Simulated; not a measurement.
Single-point calculation of NbRh

- system: NbRh (8 atoms in the cell)
- method: DFT r2SCAN, scalar-relativistic, plane waves, PAW, no spin polarisation

The structure derives from an entry of the Crystallography Open Database. It belongs to a series of runs on one base structure; here: the host in the larger cell, on the changed cell's mesh. Figures and captions count atoms from 1; the log counts them from 0 in places.

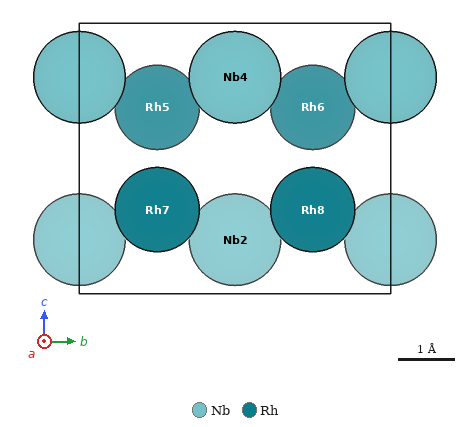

*The structure (spheres-only view of the cell of the calculation, along the a axis; atoms are numbered from 1 in the order of the input).*

Input file:
```yaml
crystal:
  lattice:
    - [4.5690288242, 0.0, 0.0]
    - [0.0, 5.6296096836, 0.0]
    - [0.0, 0.0, 4.8916528947]
  atoms:
    - { symbol: Nb, position: [0.25, 0.0, 0.1995234933] }
    - { symbol: Nb, position: [0.25, 0.5, 0.1995234933] }
    - { symbol: Nb, position: [0.75, 0.0, 0.8004765067] }
    - { symbol: Nb, position: [0.75, 0.5, 0.8004765067] }
    - { symbol: Rh, position: [0.25, 0.25, 0.6890241734] }
    - { symbol: Rh, position: [0.25, 0.75, 0.6890241734] }
    - { symbol: Rh, position: [0.75, 0.25, 0.3109758266] }
    - { symbol: Rh, position: [0.75, 0.75, 0.3109758266] }
basis:
  ecutwfc: 500
kpoints:
  mp_grid: { grid: [6, 6, 6] }
hamiltonian:
  xc: r2scan
scf:
  occupations: { method: gaussian, width: 0.1 }
output:
  forces: true
  stress: true
  eigenvalues: true
```

Machine: 2 threads of Arm Neoverse V1, 24 GiB of memory available, shared host.

Launched with:
```bash
dft run input.yaml --threads 2 --pin off --max-ram 5120MiB --backend cpu --events-out ev --progress --plain --runs-dir out
```

What the program printed:
```
Engine: dft, aarch64-unknown-linux-gnu
Pseudopotentials: kind: paw
Pseudopotential: Nb, paw, valence charge 13, recommended cutoff 500 eV (meta_gga), Nb.paw
Pseudopotential: Rh, paw, valence charge 17, recommended cutoff 500 eV (meta_gga), Rh.paw
Functional definition: r2SCAN
  parameter k0 = 0.174
  parameter k1 = 0.065
  parameter a1 = 4.9479
  exchange = r2scan_x(k0 = k0, k1 = k1, a1 = a1)
  correlation = r2scan_c
Crystal: 8 atoms, lattice volume = 125.822 Å³
Basis set: ecut = 500 eV, 3197 PW (Γ), exchange–correlation on 144×180×144 points (64 copies of the dense FFT grid, shifted against one another)
Bands: 72, of which v1, the nominal top of the filled ones, is band 60 counted from 1 (59 counted from 0)
Symmetry: 16 space group operations
Space group: Pmma (ITA 51), of the structure as read, at distance tolerance 5.0e-5 Å
k-points: 64 of 216
Non-local potential: Nb, projectors of the file, l = 0: 3, l = 1: 2, l = 2: 2, l = 3: 1
Non-local potential: Rh, projectors of the file, l = 0: 3, l = 1: 2, l = 2: 2, l = 3: 1
PAW form: soft (Blöchl's): semilocal exchange-correlation on the pseudo side does not see the compensation charge
PAW frozen core: Nb, regenerated for the run's functional (the file was generated under x = pbe(κ = 0.804, μ = 0.2195149727645171), c = pbe(β = 0.06672455060314922))
PAW frozen core: Rh, regenerated for the run's functional (the file was generated under x = pbe(κ = 0.804, μ = 0.2195149727645171), c = pbe(β = 0.06672455060314922))
PAW one-centre angular grid: Nb, 590 points (default); XC on 160 Gauss nodes
PAW one-centre angular grid: Rh, 590 points (default); XC on 160 Gauss nodes
Initial density: superposition of atomic densities (neutral atoms: chi_scale 0, normalization atom), corrected by the library's trained network
Initial wavefunctions: pseudopotential atomic-orbital guess
Functional: x = r2scan, c = r2scan; τ floored in thin density (d = 2e-4 eV/Å³)
SCF iter   1: F=—  HF=-43919.177682 eV  |F-HF|=—  |Δ(HF+E_count)|=         —  Δρ=2.48e-2  dr2=1.57e0  dr2_τ=1.55e-1  ethr=1.77e-3  ⟨swp⟩=5.0  Hψ=14946  notcnv=0
preconditioner: auto → Kerker (q_TF=auto, 2.707 Å⁻¹)  [metal: Δε(μ)=0.016 eV  Ē_g=4.922 eV  σ=0.100 eV  W_gap=0.09  n_scr=38 (ndim 8)  ℏωp=24.8 eV  f_vac=0.000  D(μ)=7.90/eV (n_scr^D=82)]
SCF iter   2: F=—  HF=-43919.027158 eV  |F-HF|=—  |Δ(HF+E_count)|=   1.51e-1  Δρ=1.41e-2  dr2=2.15e-1  dr2_τ=1.05e-1  ethr=1.31e-3  ⟨swp⟩=2.0  Hψ=5931  notcnv=0  defer=267
SCF iter   3: F=—  HF=-43919.027770 eV  |F-HF|=—  |Δ(HF+E_count)|=   6.11e-4  Δρ=5.59e-3  dr2=2.36e-2  dr2_τ=9.24e-4  ethr=1.79e-4  ⟨swp⟩=2.0  Hψ=6110  notcnv=0  defer=267
SCF iter   4: F=—  HF=-43919.029362 eV  |F-HF|=—  |Δ(HF+E_count)|=   1.59e-3  Δρ=8.32e-4  dr2=8.60e-4  dr2_τ=5.45e-5  ethr=1.97e-5  ⟨swp⟩=2.2  Hψ=6492  notcnv=0  defer=267
SCF iter   5: F=—  HF=-43919.029587 eV  |F-HF|=—  |Δ(HF+E_count)|=   2.26e-4  Δρ=3.73e-4  dr2=3.04e-4  dr2_τ=3.31e-5  ethr=7.16e-7  ⟨swp⟩=2.0  Hψ=7797  notcnv=0  defer=267
SCF iter   6: F=—  HF=-43919.029591 eV  |F-HF|=—  |Δ(HF+E_count)|=   3.97e-6  Δρ=7.19e-5  dr2=7.01e-6  dr2_τ=4.29e-7  ethr=2.53e-7  ⟨swp⟩=2.0  Hψ=5490  notcnv=0  defer=267
SCF iter   7: F=—  HF=-43919.029586 eV  |F-HF|=—  |Δ(HF+E_count)|=   5.44e-6  Δρ=2.14e-5  dr2=5.57e-7  dr2_τ=4.51e-8  ethr=5.84e-9  ⟨swp⟩=2.0  Hψ=6412  notcnv=0  defer=267
SCF iter   8: F=-43919.029586 eV  HF=-43919.029586 eV  |F-HF|=1.01e-8  |Δ(HF+E_count)|=   1.71e-7  Δρ=4.00e-6  dr2=1.29e-8  dr2_τ=1.98e-9  ethr=8.33e-11  ⟨swp⟩=8.5  Hψ=16686  notcnv=0
SCF 1 converged in 8 iterations: F = -43919.029586 eV  dr2 = 1.29e-8
  greatest PAW one-centre occupation: 1.000 electrons in one spin orbital (limit 2), on the Nb atom at site 3 (counted from 0), in its partial waves of l = 0
```

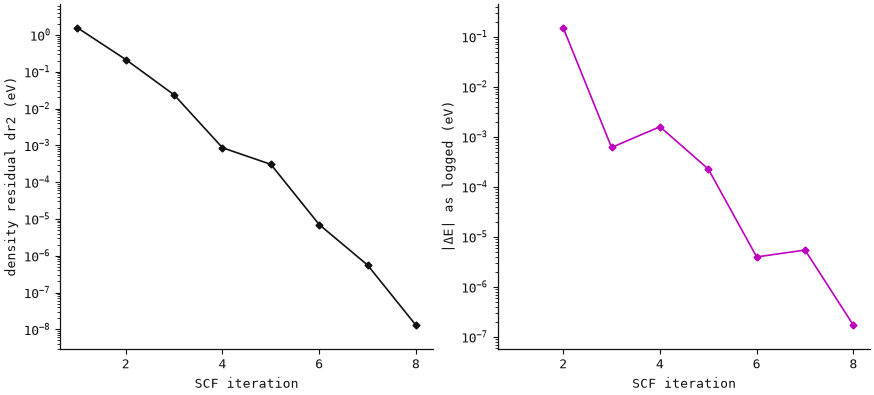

*Convergence of the self-consistent field: density residual dr2 and size of the energy change against the SCF iteration.*

The residual falls at every step.

```
SCF converged after 8 iterations
Free energy (F): -43919.029586 eV
Harris-Foulkes:  -43919.029586 eV  (|F-HF|=1.01e-8)
Internal energy: -43918.990776 eV  (E = F + TS)
E sigma→0 (E₀):  -43919.010181 eV
Entropy (-TS):   -0.038811 eV (-4.851 meV/atom)
Fermi energy:    20.199440 eV
--- Per-component energies (eV) ---
  E_band       = -766.959634
  E_kinetic    = 3870.459197
  E_local      = -9669.558161  (includes V_loc(G=0)·N_el)
  E_nonlocal   = 1892.937132
  E_hartree    = 3366.270443
  E_xc         = -1548.962755
  E_vxc        = -2209.205910  (∫ρ·V_xc dr)
  E_paw        = -26776.125485  (= ΣΔE_a)
  E_vpaw       = -1529.846028  (= ΣTr[D̂ρ^β])
  E_aug_tail   = 0.002555  (compensation charges beyond the density's cutoff)
  E_vtau       = 145.712808  (kinetic-family band-sum trace: ∫τ·v_τ [+ j·A + Jᵃ·Aᵃ] dr)
  E_ewald      = -15051.764140
  E_core_change = -2.249561  (= ΣΔE_core)
  E_smearing   = -0.038811  (= −TS)
  E_closure    = -0.000000  (closes the sum)
  Σ components = -43919.029586   (vs F -43919.029586, Δ=0.00e0)
--- Forces (eV/Å), atoms counted from 1 ---
  atom   1  Nb    -0.00000000     0.00000000     0.03088435
  atom   2  Nb    -0.00000000     0.00000000     0.03088435
  atom   3  Nb     0.00000000     0.00000000    -0.03088435
  atom   4  Nb     0.00000000     0.00000000    -0.03088435
  atom   5  Rh     0.00000000     0.00000000    -0.03698820
  atom   6  Rh     0.00000000     0.00000000    -0.03698820
  atom   7  Rh    -0.00000000     0.00000000     0.03698820
  atom   8  Rh    -0.00000000     0.00000000     0.03698820
  max |Σ_I F_I| component: 1.39e-17 eV/Å
--- Stress (GPa, compression-positive) ---
       -0.588516       0.000000       0.000000
        0.000000       0.818344       0.000000
        0.000000       0.000000      -0.065381
  P = ⅓ Tr σ = 0.0548 GPa (0.548 kbar)
--- Band table (eV; the first three rows and the last of 64) ---
  k-point 0: bands = ["-60.6284", "-60.6145", "-60.6047", "-60.5913", "-36.6984", "-36.6308", "-36.5664", "-36.4964", "-27.8345", "-27.8221", "-27.8035", "-27.7675", "-27.7481", "-27.7149", "-27.7003", "-27.6820", "-27.6703", "-27.6541", "-27.5744", "-27.5586", "-12.5322", "-12.4364", "-12.2137", "-12.1748", "-12.1092", "-12.0600", "-11.9110", "-11.8628", "-11.8048", "-11.7659", "-11.3985", "-11.3467", "12.7281", "14.7087", "14.8154", "14.9187", "15.1678", "15.8049", "16.0279", "16.1092", "16.3047", "16.5239", "16.6097", "17.0125", "17.1914", "17.2142", "17.4572", "17.5864", "17.8791", "17.9444", "18.0431", "18.4607", "18.5545", "18.6166", "18.7868", "19.0870", "19.1219", "19.5320", "19.6629", "19.7305", "19.9001", "19.9673", "20.6357", "20.9409", "21.4182", "21.4636", "22.8503", "22.9779", "23.0187", "23.9162", "23.9982", "24.1379"]
  k-point 1: bands = ["-60.6283", "-60.6146", "-60.6046", "-60.5913", "-36.6984", "-36.6317", "-36.5648", "-36.4977", "-27.8362", "-27.8218", "-27.8026", "-27.7668", "-27.7453", "-27.7138", "-27.7013", "-27.6811", "-27.6710", "-27.6559", "-27.5742", "-27.5587", "-12.5266", "-12.4362", "-12.2099", "-12.1725", "-12.1030", "-12.0481", "-11.9269", "-11.8674", "-11.8104", "-11.7724", "-11.3989", "-11.3472", "12.9802", "14.8402", "14.9255", "15.1033", "15.2027", "15.6569", "15.7474", "15.8436", "16.0533", "16.1559", "16.1923", "17.2516", "17.3962", "17.5978", "17.6237", "17.6346", "17.8834", "18.0191", "18.3547", "18.4974", "18.4977", "18.4988", "18.5338", "18.7034", "19.3471", "19.4308", "19.5780", "19.7930", "19.8249", "20.3987", "20.7420", "20.9863", "21.0637", "21.4990", "23.0522", "23.1109", "23.5843", "23.6127", "23.9194", "23.9441"]
  k-point 2: bands = ["-60.6281", "-60.6148", "-60.6044", "-60.5915", "-36.6984", "-36.6337", "-36.5616", "-36.5004", "-27.8393", "-27.8214", "-27.8005", "-27.7654", "-27.7396", "-27.7114", "-27.7033", "-27.6793", "-27.6724", "-27.6597", "-27.5737", "-27.5591", "-12.5148", "-12.4365", "-12.2018", "-12.1654", "-12.0898", "-12.0220", "-11.9610", "-11.8769", "-11.8240", "-11.7862", "-11.3999", "-11.3484", "13.6588", "14.9310", "15.1509", "15.2163", "15.2274", "15.3424", "15.6262", "15.6458", "15.7910", "15.8274", "15.9472", "17.1192", "17.3074", "17.3668", "17.6684", "17.7572", "18.0570", "18.1991", "18.2323", "18.3578", "18.3604", "18.7180", "18.8108", "18.8716", "18.9528", "19.3191", "19.5775", "19.7542", "20.0366", "20.4450", "20.7741", "21.0163", "21.5626", "21.7281", "22.0322", "22.9818", "23.3654", "23.5681", "23.8466", "23.8600"]
  k-point 63: bands = ["-60.6097", "-60.6097", "-60.6097", "-60.6097", "-36.6004", "-36.6004", "-36.6004", "-36.6004", "-27.7635", "-27.7635", "-27.7635", "-27.7635", "-27.7023", "-27.7023", "-27.7023", "-27.7023", "-27.6641", "-27.6641", "-27.6641", "-27.6641", "-12.1807", "-12.1807", "-12.1807", "-12.1807", "-11.9347", "-11.9347", "-11.9347", "-11.9347", "-11.8086", "-11.8086", "-11.8086", "-11.8086", "15.3949", "15.3949", "15.3949", "15.3949", "15.5237", "15.5237", "15.5237", "15.5237", "16.8263", "16.8263", "16.8263", "16.8263", "16.9866", "16.9866", "16.9866", "16.9866", "17.5262", "17.5262", "17.5262", "17.5262", "18.8902", "18.8902", "18.8902", "18.8902", "19.4876", "19.4876", "19.4876", "19.4876", "20.7119", "20.7119", "20.7119", "20.7119", "22.7013", "22.7013", "22.7013", "22.7013", "23.0629", "23.0629", "23.0629", "23.0629"]
```

Summary:

```csv
quantity,value
outcome,converged
space group (tolerance 0.01 Å),Pmma (51)
electrons treated,120
free energy,−43919.0296 eV
Fermi energy,20.199 eV
gap on the k-point mesh,none (metallic)
pressure,0.05 GPa
largest force (length of the vector),0.037 eV/Å
wall time,42 s (CPU time 83 s)
peak memory,0.96 GiB
```
